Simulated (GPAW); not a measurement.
# MgSe and CaSe: how the bands change down the column

MgSe and CaSe in one structure type (Fm3̄m), both computed with PBE in GPAW. They differ in one element alone, Mg and Ca, which stand in one column of the periodic table. Each panel has its zero at its own valence-band top.

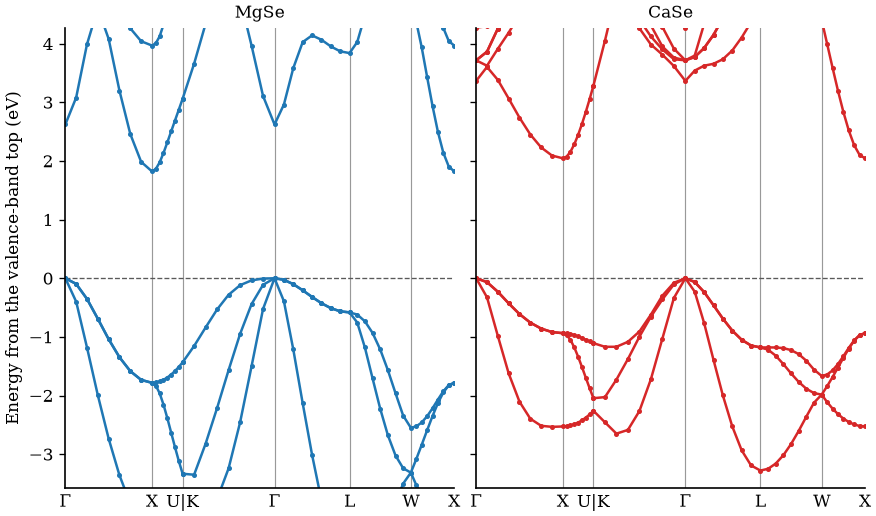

```
compound  a (Å)  gap on the path (eV)      kind  valence top  conduction bottom
    MgSe   5.45                  1.82  indirect            Γ                  X
    CaSe   5.91                  2.05  indirect            Γ                  X
```

From MgSe to CaSe the gap rises, from 1.82 to 2.05 eV. Both gaps are indirect on this path. Spin–orbit coupling is left out, which matters most for the heaviest of them.

Measured cost of this study's runs, whether or not they are used above (GPAW, PBE, 2 atoms, cutoff 450 eV), on shared hosts:

| run | formula | k-mesh | hardware | wall time |
| --- | --- | --- | --- | --- |
| SCF | MgSe | 8×8×8 | 4 MPI ranks of Arm Neoverse V2 | 3.8 s |
| bands | MgSe | – | 4 MPI ranks of Arm Neoverse V2 | 4.2 s |
| SCF | CaSe | 8×8×8 | 4 MPI ranks of Arm Neoverse V1 | 6.7 s |
| bands | CaSe | – | 4 MPI ranks of Arm Neoverse V1 | 7.1 s |

Each time is that of one step. Some steps read the files of earlier runs, which need not all be listed here.
